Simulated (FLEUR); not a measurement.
## Magnetic state of CaRhO3 from several starts

Aim: find out whether CaRhO3 carries moments, and which collinear order costs least.

Program: FLEUR MaX-R8.1. Level of theory: PBE with U = 2 eV on Rh d; all-electron FLAPW, Dirac cores, scalar-relativistic bands. Results are calculated unless marked as measured.

**1. The structure**

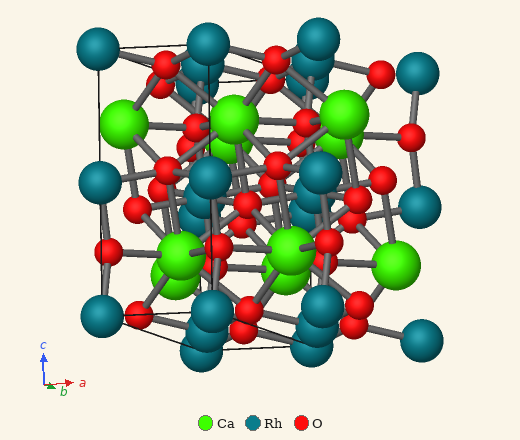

The starting structure, seen slightly off an axis (calcium green, rhodium blue, oxygen red). 2×1×1 cells are drawn. This picture shows the conventional cell, with its axes. Some periodic images of atoms are drawn too.

Structure file:

```cif
data_structure
_symmetry_space_group_name_H-M 'P 1'
_symmetry_Int_Tables_number 1
_cell_length_a 5.1422
_cell_length_b 5.1422
_cell_length_c 7.2976
_cell_angle_alpha 90.000
_cell_angle_beta 90.000
_cell_angle_gamma 144.760
_cell_volume 111.34
loop_
_atom_site_label
_atom_site_type_symbol
_atom_site_fract_x
_atom_site_fract_y
_atom_site_fract_z
_atom_site_occupancy
Ca1 Ca 0.74984 0.25016 0.25000 1
Ca2 Ca 0.25016 0.74984 0.75000 1
Rh3 Rh 0.00000 0.00000 0.50000 1
Rh4 Rh 0.00000 0.00000 0.00000 1
O5 O 0.07551 0.92449 0.25000 1
O6 O 0.92449 0.07551 0.75000 1
O7 O 0.37341 0.62659 0.44780 1
O8 O 0.62659 0.37341 0.55220 1
O9 O 0.37341 0.62659 0.05220 1
O10 O 0.62659 0.37341 0.94780 1
```

The cell comes from a database of computed structures and need not be the stable phase.

**2. Order 1, typed as ferro ++**

The parallel start comes first: it shows whether parallel moments hold. The U counters the self-interaction that shrinks the moments of a localised shell.

inpgen writes inp.xml from crystal.txt; cutoffs, mixing, functional, smearing and local orbitals are then set in the file. The k list default-1 (kpts.xml, not shown) is a Γ-centred 8×8×4 mesh; where the ranks do not divide the number of points, some are split in two of half the weight.

inp.xml reads:

```
<?xml version="1.0" encoding="UTF-8" standalone="no"?>
<fleurInput fleurInputVersion="0.39">
   <comment>
      CaRhO3
   </comment>
   <calculationSetup>
      <cutoffs Kmax="4.4" Gmax="13.2" GmaxXC="13.2" numbands="0"/>
      <scfLoop itmax="120" minDistance="0.0001" maxIterBroyd="15" imix="Anderson" alpha="0.05" precondParam="0.0" spinf="2.0" sdNocoIR="T"/>
      <coreElectrons ctail="T" frcor="F" kcrel="0" coretail_lmax="0"/>
      <xcFunctional name="pbe" relativisticCorrections="F"/>
      <magnetism jspins="2"/>
      <soc l_soc="F" theta="0.0" phi="0.0" spav="F"/>
      <expertModes spex="0" secvar="F"/>
      <geometryOptimization l_f="F" forcealpha="1.0" forcemix="BFGS" epsdisp="0.00001" epsforce="0.00001"/>
      <ldaU l_linMix="F" mixParam="0.05" spinf="1.0"/>
   </calculationSetup>
   <cell>
      <bzIntegration valenceElectrons="86.0" mode="hist" fermiSmearingEnergy="0.00183747">
         <kPointListSelection listName="default-1"/>
         <xi:include xmlns:xi="http://www.w3.org/2001/XInclude" href="kpts.xml"> </xi:include>
      </bzIntegration>
      <xi:include xmlns:xi="http://www.w3.org/2001/XInclude" href="sym.xml"> </xi:include>
      <bulkLattice scale="1.0">
         <bravaisMatrix>
            <row-1>    2.9414927139863130    -9.2614739162142943     0.0000000000000000</row-1>
            <row-2>    2.9414927139863130     9.2614739162142943     0.0000000000000000</row-2>
            <row-3>    0.0000000000000000     0.0000000000000000    13.7904390620822781</row-3>
         </bravaisMatrix>
      </bulkLattice>
   </cell>
   <atomSpecies>
      <species name="Calcium (Ca)" element="Ca" atomicNumber="20">
         <mtSphere radius="2.8" gridPoints="925" logIncrement="0.013"/>
         <atomicCutoffs lmax="10" lnonsphr="8"/>
         <electronConfig flipSpins="F">
            <coreConfig>(1s1/2) (2s1/2) (2p1/2) (2p3/2)</coreConfig>
            <valenceConfig>(3s1/2) (3p1/2) (3p3/2) (4s1/2)</valenceConfig>
         </electronConfig>
         <energyParameters s="4" p="4" d="3" f="4"/>
         <lo type="SCLO" l="0" n="3" eDeriv="0"/>
         <lo type="SCLO" l="1" n="3" eDeriv="0"/>
      </species>
      <species name="Rhodium (R1.002" element="Rh" atomicNumber="45">
         <mtSphere radius="2.32" gridPoints="767" logIncrement="0.017"/>
         <atomicCutoffs lmax="8" lnonsphr="6"/>
         <electronConfig flipSpins="F">
            <coreConfig>(1s1/2) (2s1/2) (2p1/2) (2p3/2) (3s1/2) (3p1/2) (3p3/2) (4s1/2) (3d3/2) (3d5/2)</coreConfig>
            <valenceConfig>(4p1/2) (4p3/2) (5s1/2) (4d3/2) (4d5/2)</valenceConfig>
            <stateOccupation state="(5s1/2)" spinUp="0.5" spinDown="0.5"/>
            <stateOccupation state="(4d3/2)" spinUp="1.6" spinDown="1.6"/>
            <stateOccupation state="(4d5/2)" spinUp="2.901" spinDown="1.899"/>
         </electronConfig>
         <energyParameters s="5" p="5" d="4" f="4"/>
         <ldaU l="2" U="2.0" J="0.0" l_amf="F"/>
         <lo type="SCLO" l="1" n="4" eDeriv="0"/>
      </species>
      <species name="Oxygen (O)" element="O" atomicNumber="8">
         <mtSphere radius="1.31" gridPoints="433" logIncrement="0.024"/>
         <atomicCutoffs lmax="6" lnonsphr="4"/>
         <electronConfig flipSpins="F">
            <coreConfig>(1s1/2)</coreConfig>
            <valenceConfig>(2s1/2) (2p1/2) (2p3/2)</valenceConfig>
            <stateOccupation state="(2p1/2)" spinUp="0.666667" spinDown="0.666667"/>
            <stateOccupation state="(2p3/2)" spinUp="1.333333" spinDown="1.333333"/>
         </electronConfig>
         <energyParameters s="2" p="2" d="3" f="4"/>
      </species>
   </atomSpecies>
   <atomGroups>
      <atomGroup species="Calcium (Ca)">
         <relPos label="                   1">-.2501629700 .2501629700 1.000/4.000</relPos>
         <relPos label="                   2">.2501629700 -.2501629700 -1.000/4.000</relPos>
         <force calculate="T" relaxXYZ="TTT"/>
      </atomGroup>
      <atomGroup species="Rhodium (R1.002">
         <relPos label="                   3">.0000000000 .0000000000 1.000/2.000</relPos>
         <relPos label="                   4">.0000000000 .0000000000 .0000000000</relPos>
         <force calculate="T" relaxXYZ="TTT"/>
      </atomGroup>
      <atomGroup species="Oxygen (O)">
         <relPos label="                   5">.0755089500 -.0755089500 1.000/4.000</relPos>
         <relPos label="                   6">-.0755089500 .0755089500 -1.000/4.000</relPos>
         <force calculate="T" relaxXYZ="TTT"/>
      </atomGroup>
      <atomGroup species="Oxygen (O)">
         <relPos label="                   7">.3734113300 -.3734113300 .4478044100</relPos>
         <relPos label="                   8">-.3734113300 .3734113300 -.4478044100</relPos>
         <relPos label="                   9">.3734113300 -.3734113300 .0521955900</relPos>
         <relPos label="                  10">-.3734113300 .3734113300 -.0521955900</relPos>
         <force calculate="T" relaxXYZ="TTT"/>
      </atomGroup>
   </atomGroups>
   <output dos="F" band="F" slice="F">
      <bandDOS minEnergy="-.5*Htr" maxEnergy="0.5*Htr" sigma="0.015" storeEVData="T"/>
      <plotting iplot="0" polar="F">
         <plot TwoD="T" vec1="  1.0  0.0  0.0" vec2="  0.0  1.0  0.0" vec3="  0.0  0.0  1.0" zero="  0.0  0.0  0.0" file="plot"/>
      </plotting>
      <moessbauerParams electricFieldGradient="F" isomerShift="F" coreHyperfine="F" valenceHyperfine="F"/>
   </output>
</fleurInput>
```

crystal.txt reads:

```
CaRhO3
&input film=F cartesian=F /
1.55657091030  -4.90096093590  0.00000000000
1.55657091030  4.90096093590  0.00000000000
0.00000000000  0.00000000000  7.29758608010
1.8897261246
1.0 1.0 1.0

10
20 0.74983703000  0.25016297000  0.25000000000
20 0.25016297000  0.74983703000  0.75000000000
45 0.00000000000  0.00000000000  0.50000000000 : 1.002
45 0.00000000000  0.00000000000  0.00000000000 : 1.002
8 0.07550895000  0.92449105000  0.25000000000
8 0.92449105000  0.07550895000  0.75000000000
8 0.37341133000  0.62658867000  0.44780441000
8 0.62658867000  0.37341133000  0.55219559000
8 0.37341133000  0.62658867000  0.05219559000
8 0.62658867000  0.37341133000  0.94780441000

&kpt div1=8 div2=8 div3=4 gamma=T /
```

Started as:

```sh
$ OMP_NUM_THREADS=1 inpgen -f crystal.txt > inpgen.log  # inp.xml is then edited as shown
$ OMP_NUM_THREADS=1 mpirun -n 8 fleur_MPI > fleur.log
```

Output:

```text
Welcome to FLEUR        (www.flapw.de)
      MaX-Release 8.1          (www.max-centre.eu)

 ========== k-point set info ==========
 Selected k-point list: default-1
 k-point list type: mesh
 0 x 0 x 0
 Number of k points: 64

 ------------Calculation Setup---------------------------
 Number of MPI-tasks      :            8
 Number of PE/node        :            8
 Number of OMP-threads    :            1
 k-points in parallel     :            8
 pe's per k-point         :            1
 No of k-point loops      :            8
 Eigenvalue solver        :       lapack
 Number of basis functions:         1154
 Approximate size of matrices (H+S) per k-point:         0.020 GB
 --------------------------------------------------------
 no density matrix found ... skipping LDA+U
 Reset of history
 Iteration:     1   Distance:      36.11925980 me/bohr^3
 Iteration:     2   Distance:      30.54955054 me/bohr^3
 Iteration:     3   Distance:      25.38495441 me/bohr^3
 Iteration:     4   Distance:      14.67218955 me/bohr^3
 Iteration:     5   Distance:      16.43209665 me/bohr^3
 Iteration:     6   Distance:       5.36157514 me/bohr^3
 Iteration:     7   Distance:       4.80966458 me/bohr^3
 Iteration:     8   Distance:       2.40564993 me/bohr^3
 Iteration:     9   Distance:       1.97102479 me/bohr^3
 Iteration:    10   Distance:       0.89184511 me/bohr^3
 Iteration:    11   Distance:       0.82378175 me/bohr^3
 Iteration:    12   Distance:       0.50806927 me/bohr^3
 Iteration:    13   Distance:       0.48159594 me/bohr^3
 Iteration:    14   Distance:       0.18003604 me/bohr^3
 Iteration:    15   Distance:       0.11774491 me/bohr^3
 Iteration:    16   Distance:       0.08458981 me/bohr^3
 Iteration:    17   Distance:       0.07970217 me/bohr^3
 Iteration:    18   Distance:       0.06021189 me/bohr^3
 Iteration:    19   Distance:       0.04293664 me/bohr^3
 Iteration:    20   Distance:       0.01310313 me/bohr^3
 Iteration:    21   Distance:       0.01275234 me/bohr^3
 Iteration:    22   Distance:       0.00726350 me/bohr^3
 Iteration:    23   Distance:       0.00280680 me/bohr^3
 Iteration:    24   Distance:       0.00280116 me/bohr^3
 Iteration:    25   Distance:       0.00082189 me/bohr^3
 Iteration:    26   Distance:       0.00076098 me/bohr^3
 Iteration:    27   Distance:       0.00032610 me/bohr^3
 Iteration:    28   Distance:       0.00011303 me/bohr^3
 Iteration:    29   Distance:       0.00012000 me/bohr^3
 Iteration:    30   Distance:       0.00005029 me/bohr^3

 ********************************************************************
 Run finished successfully
 Stop message:
   all done
 ********************************************************************

--- out.xml (last complete iteration) ---
<iteration numberForCurrentRun="   30" overallNumber="   30">
         [... left out ...]
         <bandgap value="0.0000844407" units="eV"/>
         <sumValenceSingleParticleEnergies value="-7.4445708846" units="Htr"/>
         <FermiEnergy value="0.4807949705" units="Htr"/>
         <valenceDensity>
            <mtCharges spin="1">
               <mtCharge atomType="1" total="4.4952801" s="1.0757180" p="3.0817143" d="0.2544692" f="0.0547951"/>
               <mtCharge atomType="2" total="6.9179196" s="0.1418599" p="3.1589137" d="3.5296646" f="0.0667635"/>
               <mtCharge atomType="3" total="2.1394410" s="0.6508811" p="1.4848770" d="0.0031783" f="0.0004229"/>
               <mtCharge atomType="4" total="2.1005516" s="0.6514491" p="1.4463198" d="0.0024132" f="0.0003137"/>
            </mtCharges>
            <mtCharges spin="2">
               <mtCharge atomType="1" total="4.4761159" s="1.0695971" p="3.0755811" d="0.2516400" f="0.0529491"/>
               <mtCharge atomType="2" total="6.3461060" s="0.1407579" p="3.1585291" d="2.9610631" f="0.0655450"/>
               <mtCharge atomType="3" total="2.0038287" s="0.6479323" p="1.3525260" d="0.0029263" f="0.0003755"/>
               <mtCharge atomType="4" total="2.0180300" s="0.6492616" p="1.3660854" d="0.0023325" f="0.0003003"/>
            </mtCharges>
            <spinDependentCharge spin="1" total="43.9998034" interstitial="8.4923155" mtSpheres="35.5074879"/>
            <spinDependentCharge spin="2" total="42.0001966" interstitial="8.2759755" mtSpheres="33.7242211"/>
            <totalCharge value="86.0000000000"/>
         </valenceDensity>
         [... left out ...]
         <allElectronCharges>
            <spinDependentCharge spin="1" total="89.9998034" interstitial="8.4961743" mtSpheres="81.5036291"/>
            <spinDependentCharge spin="2" total="88.0001966" interstitial="8.2798742" mtSpheres="79.7203224"/>
            <totalCharge value="177.9999999534"/>
         </allElectronCharges>
         <magneticMomentsInMTSpheres units="muBohr">
            <globalMagMoment atomType="1" vec="0.00000   0.00000   0.01916"/>
            <localMagMoment atomType="1" vec="0.00000   0.00000   0.01916"/>
            <globalMagMoment atomType="2" vec="0.00000   0.00000   0.57183"/>
            <localMagMoment atomType="2" vec="0.00000   0.00000   0.57183"/>
            <globalMagMoment atomType="3" vec="0.00000   0.00000   0.13561"/>
            <localMagMoment atomType="3" vec="0.00000   0.00000   0.13561"/>
            <globalMagMoment atomType="4" vec="0.00000   0.00000   0.08252"/>
            <localMagMoment atomType="4" vec="0.00000   0.00000   0.08252"/>
         </magneticMomentsInMTSpheres>
         <moessbauerParams unitsHFF="kG" unitsIS="e/bohr^3" unitsEFG="Htr/bohr^2">
         </moessbauerParams>
         <totalEnergy value="   -11382.8158661387" units="Htr">
            <sumOfEigenvalues value="    -6691.9526389361">
               <coreElectrons value="-6684.5080680515"/>
               <valenceElectrons value="-7.4445708846"/>
            </sumOfEigenvalues>
            <densityCoulombPotentialIntegral value="-17967.9141891944"/>
            <densityEffectivePotentialIntegral value="-18490.0003893922"/>
            <chargeDenXCDenIntegral value="-401.5517197963"/>
            <FockExchangeEnergyValence value="0.0000000000"/>
            <FockExchangeEnergyCore value="0.0000000000"/>
            <atomTypeDependentContributions atomType="1">
               <electronNucleiInteractionDifferentMTs value="1614.2021719499"/>
               <MadelungTerm value="-18.0693005608"/>
            </atomTypeDependentContributions>
            <atomTypeDependentContributions atomType="2">
               <electronNucleiInteractionDifferentMTs value="11558.0314769002"/>
               <MadelungTerm value="-52.8764104809"/>
            </atomTypeDependentContributions>
            <atomTypeDependentContributions atomType="3">
               <electronNucleiInteractionDifferentMTs value="170.5353437825"/>
               <MadelungTerm value="-13.6288845985"/>
            </atomTypeDependentContributions>
            <atomTypeDependentContributions atomType="4">
               <electronNucleiInteractionDifferentMTs value="340.5816740831"/>
               <MadelungTerm value="-27.7740820205"/>
            </atomTypeDependentContributions>
            <dftUCorrection value="-0.3445421750"/>
            <tkbTimesEntropy value="0.0010502018"/>
            <freeEnergy value="-11382.8169163405"/>
            <extrapolationTo0K value="-11382.8163912396"/>
         </totalEnergy>
         <ldaUDensityMatrix>
            <densityMatrixFor spin="1" atomType="2" uIndex="1" l="2" U="2.00000000" J="0.00000000">
               (+0.66668,+0.00000) (+0.00000,+0.05848) (+0.04005,+0.00000) (+0.00000,-0.08570) (+0.20399,+0.00000)
               (+0.00000,-0.05848) (+0.81504,+0.00000) (+0.00000,-0.13315) (-0.04773,+0.00000) (+0.00000,+0.08570)
               (+0.04005,+0.00000) (+0.00000,+0.13315) (+0.56621,+0.00000) (+0.00000,+0.13315) (+0.04005,+0.00000)
               (+0.00000,+0.08570) (-0.04773,+0.00000) (+0.00000,-0.13315) (+0.81504,+0.00000) (+0.00000,-0.05848)
               (+0.20399,+0.00000) (+0.00000,-0.08570) (+0.04005,+0.00000) (+0.00000,+0.05848) (+0.66668,+0.00000)
            </densityMatrixFor>
            <densityMatrixFor spin="2" atomType="2" uIndex="1" l="2" U="2.00000000" J="0.00000000">
               (+0.62636,+0.00000) (+0.00000,-0.01797) (+0.02352,+0.00000) (+0.00000,-0.03281) (+0.22646,+0.00000)
               (+0.00000,+0.01797) (+0.59030,+0.00000) (+0.00000,-0.10492) (+0.11611,+0.00000) (+0.00000,+0.03281)
               (+0.02352,+0.00000) (+0.00000,+0.10492) (+0.52773,+0.00000) (+0.00000,+0.10492) (+0.02352,+0.00000)
               (+0.00000,+0.03281) (+0.11611,+0.00000) (+0.00000,-0.10492) (+0.59030,+0.00000) (+0.00000,+0.01797)
               (+0.22646,+0.00000) (+0.00000,-0.03281) (+0.02352,+0.00000) (+0.00000,-0.01797) (+0.62636,+0.00000)
            </densityMatrixFor>
         </ldaUDensityMatrix>
         <ldaUDensityMatrixConvergence>
            <distance spin="1" distance="0.000002"/>
            <distance spin="2" distance="0.000012"/>
         </ldaUDensityMatrixConvergence>
         <densityConvergence units="me/bohr^3">
            <chargeDensity spin="1" distance="0.0000153782"/>
            <chargeDensity spin="2" distance="0.0000464050"/>
            <overallChargeDensity distance="0.0000474471"/>
            <spinDensity distance="0.0000502851"/>
         </densityConvergence>
      </iteration>
```

Wall time 7.3 min (8 MPI ranks of Arm Neoverse V1, shared host); peak memory 1.2 GiB; 58 min of CPU time.

Spin moment in the muffin-tin sphere by atom:

| atom | spin moment in the muffin-tin sphere (μB) |
| --- | --- |
| Ca1 | 0.019 |
| Ca2 | 0.019 |
| Rh3 | 0.572 |
| Rh4 | 0.572 |
| O5 | 0.136 |
| O6 | 0.136 |
| O7 | 0.083 |
| O8 | 0.083 |
| O9 | 0.083 |
| O10 | 0.083 |

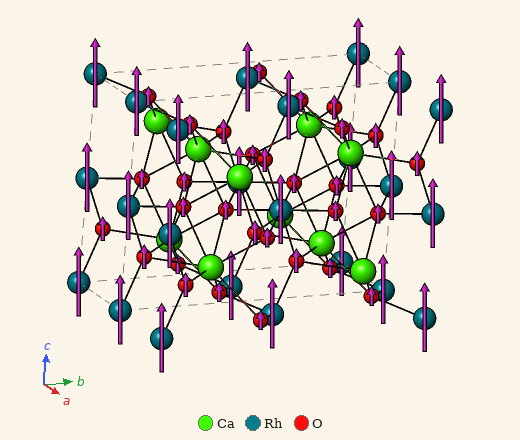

Spin moment in the muffin-tin sphere as arrows, the longest 0.572 μB. Up and down stand for the sign. Arrows give size and sign along the axis of quantisation, drawn up and down the page. Each arrow also spans its atom, so small moments look longer than they are. 2×1×1 conventional cells are drawn. Some periodic images of atoms are drawn too.

Numbers from this step:

- free energy: -309742.2277 eV
- program's band gap on this mesh (in a metal only a level spacing): 8.44e-5 eV
- magnetization: 2.000 μB
- final state: ferromagnetic

After 30 cycles the largest moment stands at 0.572 μB.

(Continued in part 2 of 3.)

[Logs and program files are shortened in this print: banners, set-up blocks, solver, clock and traceback lines can be left out without a mark of their own.]

[Logs are printed without paths, hosts, clocks, repeated set-up lines and the standing remarks that a program may print on its own settings, such as how far it seeks lower states.]

[Hosts, paths, dates, database ids (printed as entryN), source tags and the programs' standing remarks are cut or masked in the printed files.]

[Where a cell is said to come from a database of computed structures, the database is the Materials Project.]
